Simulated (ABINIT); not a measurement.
# The band structure of WS₂

Tungstenite (WS₂) in the trigonal space group R3m, a = 3.158 Å and c = 18.490 Å. The plot shows bands calculated in ABINIT with the LDA functional (a plane-wave cutoff of 789 eV). Dots are the computed points. Zero is the top of the valence band.

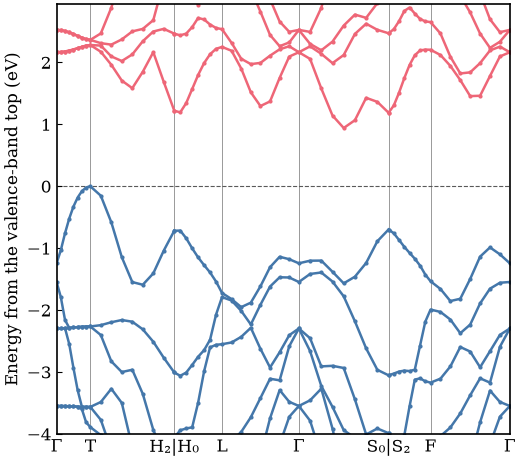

## Read from the plot

1. Where on the path is the highest filled state?
2. Where does the lowest empty state lie?
3. Is the gap on this path direct, and how large is it?

## Answers

1. At T.
2. Between Γ and S₀ (about 50 % of the way from Γ).
3. Indirect, 0.94 eV; the smallest vertical gap is 1.89 eV.

Gaps from LDA tend to fall short of measured ones, often by a third or more. No spin–orbit coupling is included, which for W changes the bands noticeably.

Measured cost of this study's runs, whether or not they are used above (ABINIT, LDA, WS2, 3 atoms, cutoff 29 Ha), all on 8 MPI ranks of Arm Neoverse V2, shared host:

| run | k-mesh | wall time |
| --- | --- | --- |
| SCF | 8×8×8 | 42 s |
| bands | – | 16 s |

Each time is that of one step. Some steps read the files of earlier runs, which need not all be listed here.
